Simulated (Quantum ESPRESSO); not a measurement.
## Bands by layer and vacuum level of monolayer T-GeI2, strain +2 %

Aim: the bands that angle-resolved photoemission would see on monolayer T-GeI2, strain +2 %, and the vacuum level. Spin–orbit coupling is left out of the bands unless a step names it.

Method: DFT, PBEsol, plane waves, ultrasoft GBRV pseudopotentials, scalar-relativistic, in Quantum ESPRESSO 7.5.

## (1) The starting structure

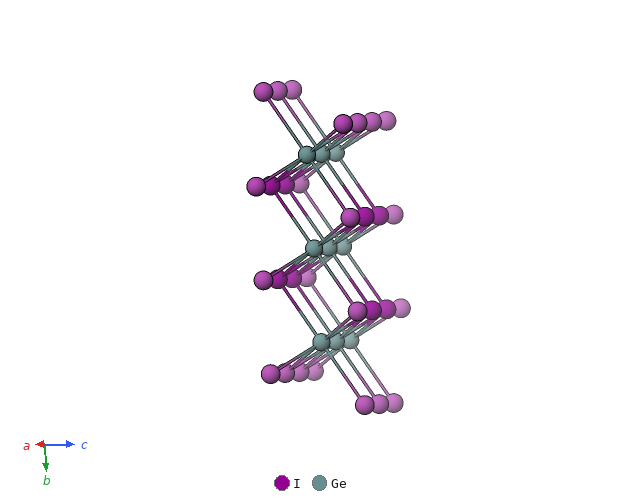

The cell as given, from the side, with the c axis across the page (iodine purple, germanium teal). 2×2×1 cells are drawn. Some periodic images of atoms are drawn too.

The cell holds 3 atoms: 2 I and 1 Ge. Its edges and angles: a = 4.213 Å, b = 4.213 Å, c = 18.395 Å, α = 90.0°, β = 90.0°, γ = 120.0°. It derives from GeI2. How the cell was made: sheets cut from a layered crystal; 1 sheet; biaxial strain (%): 2. Regions: L1, 1 atom (1 I); L2, 1 atom (1 Ge); L3, 1 atom (1 I). Vacuum lies along c.

## (2) Relaxation

The cut or typed positions aren't at rest, and spectra shift with geometry, so the relaxation comes first. A dispersion term is on.

relax.in reads:

```
&control
  calculation = 'relax'
  prefix = 'pes'
  outdir = './tmp'
  pseudo_dir = './pp'
  tprnfor = .true.
  nstep = 45
  forc_conv_thr = 0.00117
/
&system
  ibrav = 0
  nat = 3
  ntyp = 2
  ecutwfc = 40.0
  ecutrho = 200.0
  occupations = 'smearing'
  nbnd = 22
  smearing = 'fd'
  degauss = 0.00147
  vdw_corr = 'dft-d3'
  dftd3_version = 4
/
&electrons
  conv_thr = 1.8e-08
  mixing_beta = 0.3
  electron_maxstep = 120
  mixing_mode = 'local-TF'
/
&ions
/
ATOMIC_SPECIES
I 126.9045 i_pbesol_v1.uspp.F.UPF
Ge 72.6300 ge_pbesol_v1.4.uspp.F.UPF
CELL_PARAMETERS angstrom
 4.212600000 0.000000000 0.000000000
 -2.106300000 3.648218616 0.000000000
 0.000000000 0.000000000 18.395000000
ATOMIC_POSITIONS crystal
I 0.333333333 0.666666667 0.592280511
Ge 0.000000000 0.000000000 0.500000000
I 0.666666667 0.333333333 0.407719489
K_POINTS automatic
6 6 1 0 0 0
```

Run with:

```
$ OMP_NUM_THREADS=1 mpirun -n 4 pw.x -nk 4 -in relax.in > relax.out
```

What it wrote:

```text
Program PWSCF v.7.5 starts

     This program is part of the open-source Quantum ESPRESSO suite
     for quantum simulation of materials; please cite
         "P. Giannozzi et al., J. Phys.:Condens. Matter 21 395502 (2009);
         "P. Giannozzi et al., J. Phys.:Condens. Matter 29 465901 (2017);
         "P. Giannozzi et al., J. Chem. Phys. 152 154105 (2020);
          URL
     in publications or presentations arising from this work. More details at

     Parallel version (MPI & OpenMP), running on       4 processor cores
     Number of MPI processes:                 4
     Threads/MPI process:                     1

     MPI processes distributed on     1 nodes
     164912 MiB available memory on the printing compute node when the environment starts

     Current dimensions of program PWSCF are:
     Max number of different atomic species (ntypx) = 10
     Max number of k-points (npk) =  40000
     Max angular momentum in pseudopotentials (lmaxx) =  4
     Message from routine setup:
     using ibrav=0 with symmetry is DISCOURAGED, use correct ibrav instead

     K-points division:     npool     =       4
     Subspace diagonalization in iterative solution of the eigenvalue problem:
     a serial algorithm will be used

     G-vector sticks info
     --------------------
     sticks:   dense  smooth     PW     G-vecs:    dense   smooth      PW
     Sum         859     691    199                90943    65017   10329

     Using Slab Decomposition

     bravais-lattice index     =            0
     lattice parameter (alat)  =       7.9607  a.u.
     unit-cell volume          =    1907.7764 (a.u.)^3
     number of atoms/cell      =            3
     number of atomic types    =            2
     number of electrons       =        28.00
     number of Kohn-Sham states=           22
     kinetic-energy cutoff     =      40.0000  Ry
     charge density cutoff     =     200.0000  Ry
     scf convergence threshold =      1.8E-08
     mixing beta               =       0.3000
     number of iterations used =            8  local-TF  mixing
     energy convergence thresh.=      1.0E-04
     force convergence thresh. =      1.2E-03
     Exchange-correlation= SLA  PW   PSX  PSC
                           (   1   4  10   8   0   0   0)
     nstep                     =           45

     celldm(1)=   7.960660  celldm(2)=   0.000000  celldm(3)=   0.000000
     celldm(4)=   0.000000  celldm(5)=   0.000000  celldm(6)=   0.000000

     crystal axes: (cart. coord. in units of alat)
               a(1) = (   1.000000   0.000000   0.000000 )
               a(2) = (  -0.500000   0.866025   0.000000 )
               a(3) = (   0.000000   0.000000   4.366662 )

     reciprocal axes: (cart. coord. in units 2 pi/alat)
               b(1) = (  1.000000  0.577350 -0.000000 )
               b(2) = (  0.000000  1.154701  0.000000 )
               b(3) = (  0.000000 -0.000000  0.229008 )

     PseudoPot. # 1 for I  read from file:
     ./pp/i_pbesol_v1.uspp.F.UPF
     Pseudo is Ultrasoft + core correction, Zval =  7.0
     Generated by new atomic code, or converted to UPF format
     Using radial grid of  893 points,  6 beta functions with:
                l(1) =   0
                l(2) =   0
                l(3) =   1
                l(4) =   1
                l(5) =   2
                l(6) =   2
     Q(r) pseudized with  8 coefficients,  rinner =    1.500   1.500   1.500
                                                       1.500   1.500

     PseudoPot. # 2 for Ge read from file:
     ./pp/ge_pbesol_v1.4.uspp.F.UPF
     Pseudo is Ultrasoft + core correction, Zval = 14.0
     Generated by new atomic code, or converted to UPF format
     Using radial grid of  873 points,  6 beta functions with:
                l(1) =   0
                l(2) =   0
                l(3) =   1
                l(4) =   1
                l(5) =   2
                l(6) =   2
     Q(r) pseudized with  8 coefficients,  rinner =    1.400   1.400   1.400
                                                       1.400   1.400

     atomic species   valence    mass     pseudopotential
     I                 7.00   126.90450     I ( 1.00)
     Ge               14.00    72.63000     Ge( 1.00)

     12 Sym. Ops., with inversion, found

   Cartesian axes

     site n.     atom                  positions (alat units)
         1        I      tau(   1) = (  -0.0000000   0.5773503   2.5862888  )
         2        Ge     tau(   2) = (   0.0000000   0.0000000   2.1833310  )
         3        I      tau(   3) = (   0.5000000   0.2886751   1.7803732  )

     --------------------------------------------
     DFT-D3 Dispersion Correction (3-body terms):
     --------------------------------------------
       Reference C6 values for interpolation:

         atom   Coordination number   C6
         Ge         0.000           727.09
         Ge         0.943           633.70
         Ge         1.945           573.31
         Ge         2.919           459.90
         Ge         3.897           360.58
         I          0.000           703.93
         I          0.997           717.00

       Values used:

         atom   Coordination number  R0_AB[au]  C6      C8
         I          3.021            3.532    717.00  65856.01
         Ge         4.811            3.649    360.58  33210.73
         I          3.021            3.532    717.00  65856.01

         Molecular C6 ( Ry / a.u.^6 ) =      5259.55

     number of k points=     7  Fermi-Dirac smearing, width (Ry)=  0.0015
                       cart. coord. in units 2pi/alat
        k(    1) = (   0.0000000   0.0000000   0.0000000), wk =   0.0555556
        k(    2) = (   0.0000000   0.1924501   0.0000000), wk =   0.3333333
        k(    3) = (   0.0000000   0.3849002   0.0000000), wk =   0.3333333
        k(    4) = (   0.0000000  -0.5773503   0.0000000), wk =   0.1666667
        k(    5) = (   0.1666667   0.2886751   0.0000000), wk =   0.3333333
        k(    6) = (   0.1666667   0.4811252   0.0000000), wk =   0.6666667
        k(    7) = (   0.3333333   0.5773503   0.0000000), wk =   0.1111111

     Dense  grid:    90943 G-vectors     FFT dimensions: (  36,  36, 160)

     Smooth grid:    65017 G-vectors     FFT dimensions: (  36,  36, 144)

     Estimated max dynamical RAM per process >     138.44 MB

     Estimated total dynamical RAM >     487.15 MB

     Check: negative core charge=   -0.000002

     Initial potential from superposition of free atoms

     starting charge      27.9990, renormalised to      28.0000

     negative rho (up, down):  1.994E-04 0.000E+00
[...]
the Fermi energy is    -0.8805 ev

!    total energy              =    -343.55840834 Ry
     estimated scf accuracy    <          4.4E-11 Ry
     smearing contrib. (-TS)   =       0.00000000 Ry
     internal energy E=F+TS    =    -343.55840834 Ry

     The total energy is F=E-TS. E is the sum of the following terms:
     one-electron contribution =    -738.07121046 Ry
     hartree contribution      =     380.40674473 Ry
     xc contribution           =    -153.26141726 Ry
     ewald contribution        =     167.40865909 Ry
     DFT-D3 Dispersion         =      -0.04118444 Ry

     convergence has been achieved in   6 iterations

[...]
Forces acting on atoms (cartesian axes, Ry/au):

     atom    1 type  1   force =     0.00000000   -0.00000000    0.00160378
     atom    2 type  2   force =     0.00000000    0.00000000    0.00000000
     atom    3 type  1   force =    -0.00000000   -0.00000000   -0.00160378

     Total force =     0.002268     Total SCF correction =     0.000012
     Energy error            =      1.5E-05 Ry
     Gradient error          =      1.6E-03 Ry/Bohr

     number of scf cycles    =   4
     number of bfgs steps    =   3

     energy             old  =    -343.5583937637 Ry
     energy             new  =    -343.5584083357 Ry

     CASE: energy            _new < energy            _old

     new trust radius        =       0.0061009986 bohr
     new conv_thr            =       0.0000000002 Ry

ATOMIC_POSITIONS (crystal)
I                0.3333333330        0.6666666670        0.5927219456
Ge               0.0000000000        0.0000000000        0.5000000000
I                0.6666666670        0.3333333330        0.4072780544

     XML data file
     NEW-OLD atomic charge density approx. for the potential

     Check: negative core charge=   -0.000002

     negative rho (up, down):  7.183E-05 0.000E+00

     total cpu time spent up to now is       33.3 secs

     per-process dynamical memory:    73.2 Mb

     Self-consistent Calculation

     iteration #  1     ecut=    40.00 Ry     beta= 0.30
     Davidson diagonalization with overlap
     ethr =  1.00E-06,  avg # of iterations =  2.0

     Threshold (ethr) on eigenvalues was too large:
     Diagonalizing with lowered threshold

     Davidson diagonalization with overlap
     ethr =  3.17E-09,  avg # of iterations =  5.0

     negative rho (up, down):  7.188E-05 0.000E+00

     total cpu time spent up to now is       35.3 secs

     total energy              =    -343.55842461 Ry
     estimated scf accuracy    <       0.00000119 Ry

     iteration #  2     ecut=    40.00 Ry     beta= 0.30
     Davidson diagonalization with overlap
     ethr =  4.24E-09,  avg # of iterations =  1.0

     negative rho (up, down):  7.232E-05 0.000E+00

     total cpu time spent up to now is       36.5 secs

     total energy              =    -343.55842433 Ry
     estimated scf accuracy    <       0.00000072 Ry

     iteration #  3     ecut=    40.00 Ry     beta= 0.30
     Davidson diagonalization with overlap
     ethr =  2.58E-09,  avg # of iterations =  2.0

     negative rho (up, down):  7.335E-05 0.000E+00

     total cpu time spent up to now is       37.6 secs

     total energy              =    -343.55842442 Ry
     estimated scf accuracy    <       0.00000002 Ry

     iteration #  4     ecut=    40.00 Ry     beta= 0.30
     Davidson diagonalization with overlap
     ethr =  7.08E-11,  avg # of iterations =  2.6

     negative rho (up, down):  7.350E-05 0.000E+00

     total cpu time spent up to now is       38.9 secs

     total energy              =    -343.55842442 Ry
     estimated scf accuracy    <          2.8E-09 Ry

     iteration #  5     ecut=    40.00 Ry     beta= 0.30
     Davidson diagonalization with overlap
     ethr =  1.00E-11,  avg # of iterations =  3.1

     negative rho (up, down):  7.328E-05 0.000E+00

     total cpu time spent up to now is       40.1 secs

     total energy              =    -343.55842442 Ry
     estimated scf accuracy    <          4.1E-10 Ry

     iteration #  6     ecut=    40.00 Ry     beta= 0.30
     Davidson diagonalization with overlap
     ethr =  1.45E-12,  avg # of iterations =  1.1

     negative rho (up, down):  7.197E-05 0.000E+00

     total cpu time spent up to now is       40.9 secs

     End of self-consistent calculation

          k = 0.0000 0.0000 0.0000 (  8037 PWs)   bands (ev):

[...]
0.5851   2.9166   3.3022   3.8786   4.8315   5.3308

          k = 0.0000 0.1925 0.0000 (  8102 PWs)   bands (ev):

[...]
1.1064   3.2917   3.4329   4.2150   4.3139   5.2293

          k = 0.0000 0.3849 0.0000 (  8166 PWs)   bands (ev):

[...]
1.7351   3.2088   4.1324   4.4880   5.1946   5.8122

          k = 0.0000-0.5774 0.0000 (  8170 PWs)   bands (ev):

   -26.2379 -26.2341 -26.2297 -26.2277 -26.2264 -14.0812 -13.9372  -9.6836
    -6.1753  -4.6787  -4.6012  -3.5487  -3.2313  -3.1069   0.7590   1.5440
     1.7983   2.8688   5.4579   5.4777   5.5886   5.8662

          k = 0.1667 0.2887 0.0000 (  8144 PWs)   bands (ev):

   -26.2364 -26.2345 -26.2294 -26.2285 -26.2273 -14.5378 -13.9817  -9.1848
    -5.2453  -5.0440  -4.0493  -3.6279  -3.2960  -2.1682   0.8251   1.4013
     1.5298   3.6309   3.9336   4.4662   4.5583   4.9430

          k = 0.1667 0.4811 0.0000 (  8156 PWs)   bands (ev):

   -26.2372 -26.2347 -26.2292 -26.2280 -26.2268 -14.1282 -13.8918  -9.6376
    -5.9283  -5.2125  -4.7446  -3.7305  -3.3721  -2.4714   1.2075   1.5057
     1.8523   3.5629   4.9029   5.1473   5.6209   5.8301

          k = 0.3333 0.5774 0.0000 (  8190 PWs)   bands (ev):

   -26.2360 -26.2360 -26.2285 -26.2275 -26.2275 -13.9166 -13.9166  -9.7834
    -5.6509  -5.6509  -5.3399  -3.5884  -3.5884  -2.3750   1.5623   1.5623
     2.0452   4.8751   5.3624   5.3624   5.6737   6.0733

     the Fermi energy is    -0.8823 ev

!    total energy              =    -343.55842442 Ry
     estimated scf accuracy    <          1.5E-10 Ry
     smearing contrib. (-TS)   =       0.00000000 Ry
     internal energy E=F+TS    =    -343.55842442 Ry

     The total energy is F=E-TS. E is the sum of the following terms:
     one-electron contribution =    -737.52901162 Ry
     hartree contribution      =     380.13418551 Ry
     xc contribution           =    -153.25920034 Ry
     ewald contribution        =     167.13676353 Ry
     DFT-D3 Dispersion         =      -0.04116151 Ry

     convergence has been achieved in   6 iterations

     negative rho (up, down):  7.197E-05 0.000E+00

     Forces acting on atoms (cartesian axes, Ry/au):

     atom    1 type  1   force =     0.00000000    0.00000000    0.00104027
     atom    2 type  2   force =     0.00000000    0.00000000    0.00000000
     atom    3 type  1   force =     0.00000000    0.00000000   -0.00104027

     Total force =     0.001471     Total SCF correction =     0.000024
     Energy error            =      1.6E-05 Ry
     Gradient error          =      1.0E-03 Ry/Bohr

     bfgs converged in   5 scf cycles and   4 bfgs steps
     (criteria: energy <  1.0E-04 Ry, force <  1.2E-03 Ry/Bohr)

     End of BFGS Geometry Optimization

     Final energy             =    -343.5584244233 Ry

     File ./tmp/pes.bfgs deleted, as requested
Begin final coordinates

ATOMIC_POSITIONS (crystal)
I                0.3333333330        0.6666666670        0.5927219456
Ge               0.0000000000        0.0000000000        0.5000000000
I                0.6666666670        0.3333333330        0.4072780544
End final coordinates

     XML data file, charge density, pseudopotentials, collected wavefunctions

     Called by init_run:

     Called by electrons:

     Called by c_bands:

     Called by *egterg:

     Called by h_psi:
                                        0.00s GPU  (     267 calls)

     General routines

     Parallel routines

=------------------------------------------------------------------------------=
   JOB DONE.
=------------------------------------------------------------------------------=
```

Elapsed: 42 s, on 4 MPI ranks of Arm Neoverse V2, shared host.

Relaxation path:

| step | energy less that of the first step (eV) | largest force (eV/Å) |
| --- | --- | --- |
| 1 | 0.0000 | 0.0634 |
| 2 | -0.0002 | 0.0575 |
| 3 | -0.0003 | 0.0509 |
| 4 | -0.0005 | 0.0412 |
| 5 | -0.0007 | 0.0267 |

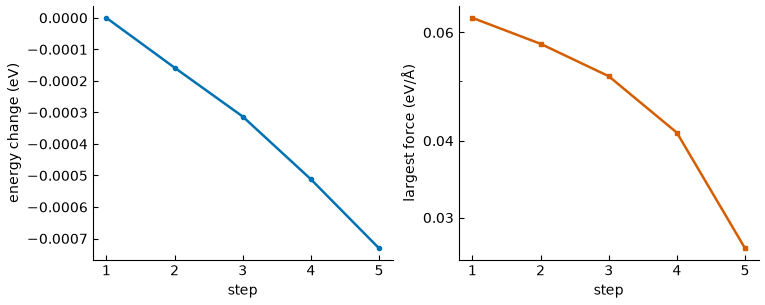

Energy and largest force along the relaxation.

Final coordinates:

```xyz
3
Lattice="4.2126 0.0000 0.0000 -2.1063 3.6482 0.0000 0.0000 0.0000 18.3950" Properties=species:S:1:pos:R:3
I     0.0000    2.4321   10.9031
Ge    0.0000    0.0000    9.1975
I     2.1063    1.2161    7.4919
```

This step gave:

* free energy: -4674.3505 eV
* Fermi energy: -0.8823 eV
* gap on the k-mesh: 2.003 eV

The relaxation ends 0.2 meV an atom lower, with a largest force of 0.027 eV/Å.

[end of part 1 of 3]

[Logs are printed without paths, hosts, clocks, repeated set-up lines and the standing remarks that a program may print on its own settings, such as how far it seeks lower states.]

[Hosts, paths, dates, database ids (printed as entryN), source tags and the programs' standing remarks are cut or masked in the printed files.]

[Maps of the electrostatic potential energy from the unnamed code leave out the sawtooth potential of an applied field or a dipole correction, so their vacuum need not be flat; work functions include it.]
